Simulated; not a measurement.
Single-point calculation, with input and output: Zr13Se18 (part 1 of 2)

The run: single-point calculation of Zr13Se18 (defect cell, 62 atoms in the cell). Method and program: DFT PBE, scalar-relativistic, plane waves, PAW, spin-polarised.

The structure derives from a Materials Project entry.

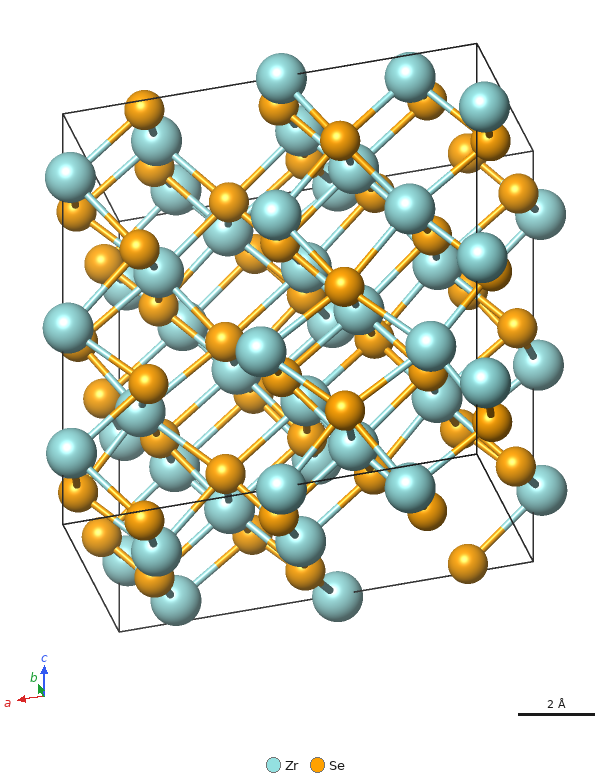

Figure 1. The structure (ball-and-stick view of the cell of the calculation, seen at an oblique angle). An atom can appear more than once, as a periodic image. Near neighbours in the periodic cell (some may lie outside the picture): Zr has 6 Se at 2.58 to 2.97 Å; Se has 4 Zr at 2.60 to 2.93 Å; Se has 5 Zr at 2.58 to 2.97 Å; Se has 3 Zr at 2.63 to 2.78 Å.

Input:
```yaml
crystal:
  lattice:
    - [11.830491, -5.35534, 0.0]
    - [0.0, 10.71068, 0.0]
    - [0.0, 0.0, 11.29518]
  atoms:
    - { symbol: Zr, position: [0.1832667906, 0.3588918448, 0.3370851209] }
    - { symbol: Zr, position: [0.1828846561, 0.3472543006, 0.6638985971] }
    - { symbol: Zr, position: [0.4749965031, -0.0204244666, 0.0014613214] }
    - { symbol: Zr, position: [0.5187727834, 0.0211678953, 0.3326151861] }
    - { symbol: Zr, position: [0.4863811342, -0.0113504677, 0.6684907871] }
    - { symbol: Zr, position: [0.8210604412, 0.6523754169, -0.0048070376] }
    - { symbol: Zr, position: [0.8560573267, 0.6863235798, 0.3323101389] }
    - { symbol: Zr, position: [0.8165366188, 0.6460692624, 0.6750729484] }
    - { symbol: Zr, position: [-0.0182039511, -0.0202494574, 0.1756865397] }
    - { symbol: Zr, position: [-0.0112283318, -0.0108805739, 0.4793230932] }
    - { symbol: Zr, position: [-0.0168777273, -0.0094291142, 0.8449062633] }
    - { symbol: Zr, position: [0.341913221, 0.6746419486, 0.1645812776] }
    - { symbol: Zr, position: [0.3343131332, 0.63580187, 0.5042150268] }
    - { symbol: Zr, position: [0.3389766407, 0.6972746542, 0.8325003976] }
    - { symbol: Zr, position: [0.6874341923, 0.3358557355, 0.1592160198] }
    - { symbol: Zr, position: [0.6705692157, 0.3284104178, 0.4974188851] }
    - { symbol: Zr, position: [0.6891471836, 0.3558702594, 0.8304319471] }
    - { symbol: Zr, position: [0.1836456767, 0.8354845982, -0.0078639804] }
    - { symbol: Zr, position: [0.1339422867, 0.8341993501, 0.3288389344] }
    - { symbol: Zr, position: [0.1838627967, 0.839782054, 0.6704725616] }
    - { symbol: Zr, position: [0.4931143812, 0.5033711749, 0.0016020972] }
    - { symbol: Zr, position: [0.4808841266, 0.5003990838, 0.3427785716] }
    - { symbol: Zr, position: [0.4800982098, 0.4991352034, 0.6680731216] }
    - { symbol: Zr, position: [0.8394317119, 0.1714359569, 0.0042915194] }
    - { symbol: Zr, position: [0.8442124925, 0.1591226059, 0.3343264684] }
    - { symbol: Zr, position: [0.8240867228, 0.1644187648, 0.6729446403] }
    - { symbol: Se, position: [0.0080966174, 0.2487367415, 0.1676294542], spin: 0.2 }
    - { symbol: Se, position: [0.0036456676, 0.2549726378, 0.5022648042] }
    - { symbol: Se, position: [0.0013712757, 0.251683795, 0.8305535334], spin: 0.2 }
    - { symbol: Se, position: [0.3278948756, 0.9307241889, 0.180292712] }
    - { symbol: Se, position: [0.3320103987, 0.9116315995, 0.4874129057] }
    - { symbol: Se, position: [0.3356132871, 0.9603986182, 0.8309028636] }
    - { symbol: Se, position: [0.664161589, 0.5801853303, 0.1753880328] }
    - { symbol: Se, position: [0.6642433347, 0.5844876731, 0.4959715721] }
    - { symbol: Se, position: [0.6542732844, 0.5937988617, 0.8317561145] }
    - { symbol: Se, position: [0.1765481736, 0.585167242, 0.0002713], spin: 0.2 }
    - { symbol: Se, position: [0.1716611646, 0.5985965543, 0.3357913408] }
    - { symbol: Se, position: [0.1648728102, 0.5847485112, 0.6693468213] }
    - { symbol: Se, position: [0.515239515, 0.2580270032, -0.0009879689] }
    - { symbol: Se, position: [0.5100158891, 0.2626116556, 0.3207115377] }
    - { symbol: Se, position: [0.5115776361, 0.2586568368, 0.6695069141] }
    - { symbol: Se, position: [0.8159559857, 0.906802311, 0.0022908068] }
    - { symbol: Se, position: [0.8071877167, 0.8998550295, 0.3351270308] }
    - { symbol: Se, position: [0.8268201297, 0.9101458681, 0.6637035037] }
    - { symbol: Se, position: [-0.0002736483, 0.7306430405, 0.1486708182] }
    - { symbol: Se, position: [-0.000844377, 0.7367805931, 0.5137660838] }
    - { symbol: Se, position: [0.0022388117, 0.740817233, 0.8303682199] }
    - { symbol: Se, position: [0.3289817832, 0.4101861797, 0.160812996], spin: 0.2 }
    - { symbol: Se, position: [0.3324879569, 0.3729713661, 0.5022490661] }
    - { symbol: Se, position: [0.325468756, 0.4180163784, 0.8444285292], spin: 0.2 }
    - { symbol: Se, position: [0.6686753696, 0.0708468568, 0.1614517216] }
    - { symbol: Se, position: [0.666168883, 0.0684579906, 0.5051042618] }
    - { symbol: Se, position: [0.661040585, 0.0858447761, 0.840279092] }
    - { symbol: Se, position: [0.1481070426, 0.0697849856, 0.0014240473], spin: 0.2 }
    - { symbol: Se, position: [0.1638216931, 0.0918573884, 0.3263049535] }
    - { symbol: Se, position: [0.1472593901, 0.073625636, 0.6672488535] }
    - { symbol: Se, position: [0.511468595, 0.7583874556, -0.0004325276] }
    - { symbol: Se, position: [0.503549447, 0.7565363893, 0.3376234513] }
    - { symbol: Se, position: [0.5082509159, 0.7550251703, 0.6662289318] }
    - { symbol: Se, position: [0.8568112329, 0.4265740044, -0.0036484652] }
    - { symbol: Se, position: [0.844200668, 0.4172891727, 0.3359871419] }
    - { symbol: Se, position: [0.8476945998, 0.4194996131, 0.6570054545] }
magnetization:
  spin_polarized: true
basis:
  ecutwfc: 420
  fft_grid_basis: typed
kpoints:
  mp_grid: { grid: [1, 1, 1] }
hamiltonian:
  xc: pbe
  pseudopotentials: { kind: paw }
scf:
  occupations: { method: gaussian, width: 0.05 }
output:
  forces: true
  stress: false
  eigenvalues: true
  bader: true
  write_density: true
  volumetric_format: npy
  populations: true
```

Hardware: 8 threads of Intel Xeon (Sapphire Rapids), 32 GiB of memory available, shared host.

Run as:
```bash
dft run input.yaml --threads 8 --pin off --max-ram 16384MiB --backend cpu --events-out ev --progress --plain --runs-dir out
```

Log:
```
Engine: dft, x86_64-unknown-linux-gnu
Pseudopotentials: kind: paw
Pseudopotential: Zr, paw, valence charge 12, recommended cutoff 420 eV (normal), Zr.paw
Pseudopotential: Se, paw, valence charge 16, recommended cutoff 420 eV (normal), Se.paw
Functional definition: PBE
  parameter kappa = 0.804
  parameter beta = 0.06672455060314922
  exchange = pbe_x(kappa = kappa, mu = beta*pi^2/3)
  correlation = pbe_c(beta = beta)
Crystal: 62 atoms, lattice volume = 1431.242 Å³
Basis set: ecut = 420 eV, 27999 PW (Γ), exchange–correlation on 180×144×160 points (8 copies of the dense FFT grid, shifted against one another)
Bands: 534, of which v1, the nominal top of the filled ones, is band 444 counted from 1 (443 counted from 0)
Symmetry: 1 space group operations
Space group: P1 (ITA 1), of the structure as read, at distance tolerance 1.1e-4 Å
Magnetic group: BNS 1.1 (UNI 1), of the structure as read, at distance tolerance 1.1e-4 Å
k-points: 1
Non-local potential: Zr, projectors of the file, l = 0: 3, l = 1: 2, l = 2: 2, l = 3: 2
Non-local potential: Se, projectors of the file, l = 0: 2, l = 1: 2, l = 2: 3, l = 3: 1
PAW form: soft (Blöchl's): semilocal exchange-correlation on the pseudo side does not see the compensation charge
PAW one-centre angular grid: Zr, 590 points (default); XC on 64 Gauss nodes
PAW one-centre angular grid: Se, 590 points (default); XC on 64 Gauss nodes
Initial density: superposition of atomic densities (chi_scale 0.1, normalization cell, long waves kept (reshape's long-wave potential 0.25 eV rms))
Starting moments: Σ|m| = 1.2 μB on 6 of 62 sites
Initial wavefunctions: pseudopotential atomic-orbital guess
Functional: x = pbe(κ = 0.804, μ = 0.2195149727645171), c = pbe(β = 0.06672455060314922)
SCF iter   1: F=—  HF=-305813.394703 eV  |F-HF|=—  |Δ(HF+E_count)|=         —  Δρ=4.33e-2 (↑4.33e-2 ↓4.27e-2)  dr2=4.20e2  dr2_m=2.35e-2  M=0.135 μB ∫|m|=0.319 μB  β_m=0.30  ethr=3.10e-3  ⟨swp⟩=5.0  Hψ=3722  notcnv=0  defer=42
Mixer restart at iter 1: flushing history
preconditioner: auto → Kerker (q_TF=auto, 2.520 Å⁻¹)  [metal: Δε(μ)=0.035 eV  Ē_g=6.526 eV  σ=0.050 eV  W_gap=0.38  n_scr=384 (ndim 8)  ℏωp=17.6 eV  f_vac=0.020  D(μ)=38.37/eV (n_scr^D=244)]
spin=Collinear: Kerker preconditioning applied to the charge; magnetization (m = ρ↑ − ρ↓) channel mixes plain (no charge-response kernel on spin).
SCF iter   2: F=—  HF=-305775.904022 eV  |F-HF|=—  |Δ(HF+E_count)|=    3.75e1  Δρ=2.38e-2 (↑2.38e-2 ↓2.34e-2)  dr2=1.41e2  dr2_m=1.45e-2  M=0.001 μB ∫|m|=0.191 μB  β_m=0.45  ethr=3.10e-3  ⟨swp⟩=2.0  Hψ=1598  notcnv=0  defer=154
preconditioner: auto → Resta (q_TF=auto, 2.520 Å⁻¹)  ε∞=7.4  [insulator: Δε(μ)=0.199 eV  Ē_g=6.938 eV  σ=0.050 eV  W_gap=1.00  n_scr=384 (ndim 8)  ℏωp=17.6 eV  f_vac=0.015  D(μ)=0.76/eV (n_scr^D=0)  ε∞_Penn≈7.4]
spin=Collinear: Resta preconditioning applied to the charge; magnetization (m = ρ↑ − ρ↓) channel mixes plain (no charge-response kernel on spin).
SCF iter   3: F=—  HF=-305751.774221 eV  |F-HF|=—  |Δ(HF+E_count)|=    2.41e1  Δρ=1.02e-2 (↑1.02e-2 ↓1.02e-2)  dr2=3.20e1  dr2_m=2.43e-3  M=-0.002 μB ∫|m|=0.064 μB  β_m=0.50  ethr=3.10e-3  ⟨swp⟩=3.0  Hψ=1370  notcnv=0  defer=154
SCF iter   4: F=—  HF=-305748.766053 eV  |F-HF|=—  |Δ(HF+E_count)|=    3.01e0  Δρ=5.19e-3 (↑5.13e-3 ↓5.19e-3)  dr2=5.58e0  dr2_m=1.64e-4  M=-0.000 μB ∫|m|=0.026 μB  β_m=0.57  ethr=3.10e-3  ⟨swp⟩=2.0  Hψ=1318  notcnv=0  defer=154
SCF iter   5: F=—  HF=-305749.203267 eV  |F-HF|=—  |Δ(HF+E_count)|=   4.37e-1  Δρ=3.40e-3 (↑3.40e-3 ↓3.38e-3)  dr2=2.48e0  dr2_m=1.41e-5  M=-0.001 μB ∫|m|=0.009 μB  β_m=0.60  ethr=6.28e-4  ⟨swp⟩=4.0  Hψ=1340  notcnv=0  defer=154
SCF iter   6: F=—  HF=-305749.212809 eV  |F-HF|=—  |Δ(HF+E_count)|=   9.54e-3  Δρ=1.84e-3 (↑1.84e-3 ↓1.83e-3)  dr2=6.90e-1  dr2_m=4.83e-6  M=-0.000 μB ∫|m|=0.005 μB  β_m=0.64  ethr=2.79e-4  ⟨swp⟩=2.0  Hψ=1252  notcnv=0  defer=154
SCF iter   7: F=—  HF=-305749.179901 eV  |F-HF|=—  |Δ(HF+E_count)|=   3.29e-2  Δρ=8.68e-4 (↑8.68e-4 ↓8.68e-4)  dr2=1.82e-1  dr2_m=1.94e-7  M=0.000 μB ∫|m|=0.002 μB  β_m=0.65  ethr=7.77e-5  ⟨swp⟩=2.0  Hψ=1346  notcnv=0  defer=154
SCF iter   8: F=—  HF=-305749.196240 eV  |F-HF|=—  |Δ(HF+E_count)|=   1.63e-2  Δρ=5.56e-4 (↑5.55e-4 ↓5.56e-4)  dr2=6.26e-2  dr2_m=1.46e-7  M=0.000 μB ∫|m|=0.001 μB  β_m=0.69  ethr=2.05e-5  ⟨swp⟩=2.0  Hψ=1284  notcnv=0  defer=154
SCF iter   9: F=—  HF=-305749.220198 eV  |F-HF|=—  |Δ(HF+E_count)|=   2.40e-2  Δρ=2.94e-4 (↑2.93e-4 ↓2.94e-4)  dr2=1.67e-2  dr2_m=2.46e-8  M=0.000 μB ∫|m|=0.001 μB  β_m=0.71  ethr=7.05e-6  ⟨swp⟩=2.0  Hψ=1258  notcnv=0  defer=154
SCF iter  10: F=—  HF=-305749.226455 eV  |F-HF|=—  |Δ(HF+E_count)|=   6.26e-3  Δρ=1.50e-4 (↑1.49e-4 ↓1.50e-4)  dr2=6.35e-3  dr2_m=3.47e-8  M=0.000 μB ∫|m|=0.001 μB  β_m=0.72  ethr=1.88e-6  ⟨swp⟩=2.0  Hψ=1312  notcnv=0  defer=154
SCF iter  11: F=—  HF=-305749.227700 eV  |F-HF|=—  |Δ(HF+E_count)|=   1.25e-3  Δρ=7.72e-5 (↑7.72e-5 ↓7.71e-5)  dr2=1.01e-3  dr2_m=8.41e-9  M=0.000 μB ∫|m|=0.000 μB  β_m=0.68  ethr=7.15e-7  ⟨swp⟩=2.0  Hψ=1312  notcnv=0  defer=154
SCF iter  12: F=—  HF=-305749.228094 eV  |F-HF|=—  |Δ(HF+E_count)|=   3.94e-4  Δρ=3.95e-5 (↑3.95e-5 ↓3.92e-5)  dr2=1.71e-4  dr2_m=4.07e-9  M=0.000 μB ∫|m|=0.000 μB  β_m=0.78  ethr=1.14e-7  ⟨swp⟩=2.0  Hψ=1584  notcnv=0  defer=154
SCF iter  13: F=—  HF=-305749.228322 eV  |F-HF|=—  |Δ(HF+E_count)|=   2.28e-4  Δρ=1.99e-5 (↑1.99e-5 ↓1.98e-5)  dr2=5.70e-5  dr2_m=5.98e-10  M=0.000 μB ∫|m|=0.000 μB  β_m=0.75  ethr=1.92e-8  ⟨swp⟩=2.0  Hψ=1814  notcnv=0  defer=154
SCF iter  14: F=—  HF=-305749.228366 eV  |F-HF|=—  |Δ(HF+E_count)|=   4.47e-5  Δρ=1.27e-5 (↑1.27e-5 ↓1.27e-5)  dr2=4.03e-5  dr2_m=8.09e-11  M=0.000 μB ∫|m|=0.000 μB  β_m=0.68  ethr=6.42e-9  ⟨swp⟩=2.0  Hψ=1814  notcnv=0  defer=154
SCF iter  15: F=—  HF=-305749.228376 eV  |F-HF|=—  |Δ(HF+E_count)|=   9.27e-6  Δρ=8.32e-6 (↑8.32e-6 ↓8.32e-6)  dr2=2.45e-5  dr2_m=1.68e-11  M=0.000 μB ∫|m|=0.000 μB  β_m=0.58  ethr=4.54e-9  ⟨swp⟩=2.0  Hψ=1392  notcnv=0  defer=154
SCF iter  16: F=—  HF=-305749.228377 eV  |F-HF|=—  |Δ(HF+E_count)|=   1.30e-6  Δρ=3.50e-6 (↑3.50e-6 ↓3.50e-6)  dr2=1.39e-6  dr2_m=8.84e-12  M=-0.000 μB ∫|m|=0.000 μB  β_m=0.76  ethr=2.76e-9  ⟨swp⟩=2.0  Hψ=1228  notcnv=0  defer=154
SCF iter  17: F=—  HF=-305749.228379 eV  |F-HF|=—  |Δ(HF+E_count)|=   1.73e-6  Δρ=1.95e-6 (↑1.95e-6 ↓1.94e-6)  dr2=7.98e-7  dr2_m=3.51e-12  M=-0.000 μB ∫|m|=0.000 μB  β_m=0.78  ethr=1.56e-10  ⟨swp⟩=2.0  Hψ=1320  notcnv=0  defer=154
SCF iter  18: F=—  HF=-305749.228379 eV  |F-HF|=—  |Δ(HF+E_count)|=   2.96e-7  Δρ=1.01e-6 (↑1.01e-6 ↓1.00e-6)  dr2=3.28e-7  dr2_m=1.63e-12  M=-0.000 μB ∫|m|=0.000 μB  β_m=0.72  ethr=8.98e-11  ⟨swp⟩=2.0  Hψ=1320  notcnv=0  defer=154
SCF iter  19: F=-305749.228379 eV  HF=-305749.228379 eV  |F-HF|=5.20e-8  |Δ(HF+E_count)|=   1.16e-8  Δρ=5.34e-7 (↑5.29e-7 ↓5.34e-7)  dr2=7.45e-8  dr2_m=7.81e-13  M=-0.000 μB ∫|m|=0.000 μB  ethr=1.13e-11  ⟨swp⟩=10.0  Hψ=4919  notcnv=0
SCF 1 converged in 19 iterations: F = -305749.228379 eV  dr2 = 7.45e-8
  greatest PAW one-centre occupation: 1.000 electrons in one spin orbital (limit 2), on the Se atom at site 31 (counted from 0), in its partial waves of l = 2
```

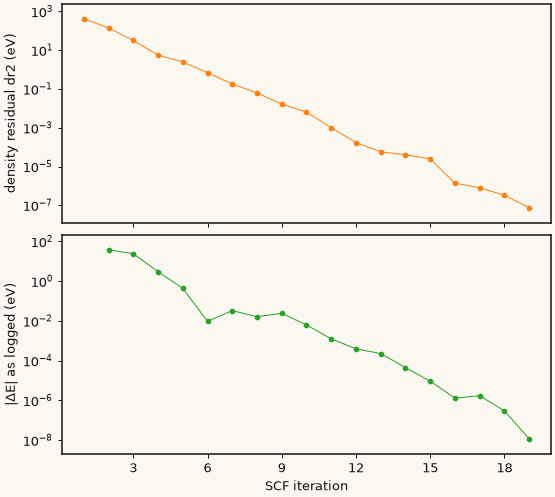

Figure 2. Convergence of the self-consistent field: density residual dr2 and size of the energy change against the SCF iteration. The residual falls at every step.

```
iteration 19: the least curvature of the free energy that was read at this close is 0.284 (0.445 in the run's own bands): not negative
WARN: the starting moments were not kept: the SCF closed with an absolute magnetisation of 1.8e-5 μB, where they sum to 1.2 μB in size (6 sites). That is at most 0.1 of that sum. Measured as dr2_m measures the in/out step, that magnetisation stands 3.6e-12 eV from none, at or under the dr2_threshold of 1.0e-7 eV: it is no larger than a step whose dr2_m would equal this threshold. The system may hold no moment; this SCF shows only that its start led to no more than that. To try another start: raise the starting moments (crystal.atoms[].spin, magnetization.per_species, magnetization.initial_magnetization, or on a non-collinear deck that types none of these the spinor_matrix: blocks that start its atoms; where the total moment is fixed, keep their sum and leave initial_magnetization as it is; typed ones take the place of any that the run laid by itself, positive ones on a crystal's lanthanoids without a Hubbard term where scf.initial_density.shell_occupations: [] is typed) or, if the notice of its spin-set hold's release reads "site moments contracting" or "site moments show no strong build", lengthen the hold (scf.mixing.spin_hold: { on: { confirm: 4 } }). Each may lead to a state that holds a moment. A second SCF, from the converged charge density, with the starting moments and any scf.initial_density.shell_occupations laid on it anew, would have followed, and was not run: the deck does not ask for one (magnetization.retry_lost_moments is false, the default). To let it run, set magnetization.retry_lost_moments: true and run the deck again, where that key's refused combinations let it; where memory then withholds it, that run's warning says so.
SCF converged after 19 iterations
Magnetization: -0.0000 μB (444.0000 up, 444.0000 down)
Absolute magnetization: 0.0000 μB (∫|ρ↑−ρ↓|, with the PAW one-centre terms)
Spin contamination: 0.0000 ħ² per cell (⟨S²⟩ above its minimum at these occupations)
Per-site moments (μB) at R_I (Å): [(5.953773367614382e-8, 1.0861847455767526), (1.690877537858535e-7, 1.0711216039169784), (-3.6055860018367663e-9, 1.0695766009376024), (-9.755841477123963e-9, 1.0848502318650808), (7.339059515515392e-8, 1.0757932026353323), (6.005890573807353e-7, 1.0906602035167616), (9.158349020323661e-7, 1.078161140540769), (4.875725634275959e-7, 1.0838756649322103), (1.8089876205629002e-7, 1.1309344892945248), (-1.0166515148948192e-6, 1.1120588905842304), (-8.174563523702045e-8, 1.0864041539081613), (1.9965158598737497e-7, 1.1127566058321423), (-8.534438293048192e-9, 1.1330690475230663), (9.486121876005022e-8, 1.1215980516253263), (-4.1652235142684005e-7, 1.1223872418233907), (-8.08697235448642e-7, 1.1165787928389115), (-3.918707070343684e-7, 1.1208717643468522), (4.579054703854819e-8, 1.0775286481529285), (-6.32958655245142e-7, 1.0768534482924925), (5.130904870230387e-9, 1.0706222422490626), (-1.7515854094685238e-7, 1.0898838699492321), (-1.5359787824615874e-7, 1.0638715743292957), (-4.52249927476621e-8, 1.0772018844451183), (1.97747550863695e-7, 1.0927714207522916), (2.853946792310769e-7, 1.0789370549615716), (4.439024388316564e-7, 1.0835400110884634), (2.2513443753608765e-9, 1.1153547521653808), (7.218191996407438e-9, 1.1057549619141676), (1.3114310475571575e-8, 1.1188803979030606), (-1.445634931321507e-8, 1.10521552891875), (-4.196957444815362e-9, 1.1181512269098388), (3.9726235151111085e-9, 1.0695766009376024), (1.2818645002216966e-8, 1.1366249629347598), (2.0807022898426294e-8, 1.119307352899269), (-5.701838828345196e-10, 1.0845455091940552), (2.3336490658392177e-8, 1.091470475106517), (1.0263694910688653e-8, 1.0861847455767526), (-4.711148367853824e-10, 1.0887912624484948), (2.796036066473637e-8, 1.1245617667436634), (3.1464972319220356e-8, 1.0883352648376525), (3.280074736740867e-8, 1.1165787928389115), (-8.349135042063781e-9, 1.0969173321441839), (-4.1976155407144794e-8, 1.078161140540769), (-3.104596058680244e-8, 1.1303546206426545), (-6.340622703523254e-9, 1.0768534482924925), (-6.038230921416535e-9, 1.0920871437085569), (5.384035136730703e-9, 1.151466399562538), (9.843415411050004e-9, 1.090536785323953), (9.197885832575928e-9, 1.0638715743292957), (3.733110493669065e-8, 1.0916423913100253), (1.0598440007886264e-8, 1.087939092026382), (7.404108791155599e-9, 1.0848502318650808), (1.6698070696733324e-8, 1.1140623212689014), (1.3800233816812833e-8, 1.0864041539081613), (4.390697400308343e-8, 1.0822997691786713), (1.1362321100191013e-9, 1.128347209910138), (1.666063493368863e-8, 1.0727187268896663), (-2.579381710901345e-9, 1.087491264619198), (1.4141506790939813e-8, 1.0772018844451183), (-3.754944988109527e-8, 1.0906602035167616), (-2.476150659068042e-8, 1.1241935550860611), (-5.688981255723487e-8, 1.0835400110884634)]
Free energy (F): -305749.228379 eV
Harris-Foulkes:  -305749.228379 eV  (|F-HF|=5.20e-8)
Internal energy: -305749.227764 eV  (E = F + TS)
```

The run behind this (62 atoms in its input) took 4.7 min on 8 threads of Intel Xeon Platinum 8488C (Sapphire Rapids). The machine was shared with other jobs. The program was a development build.
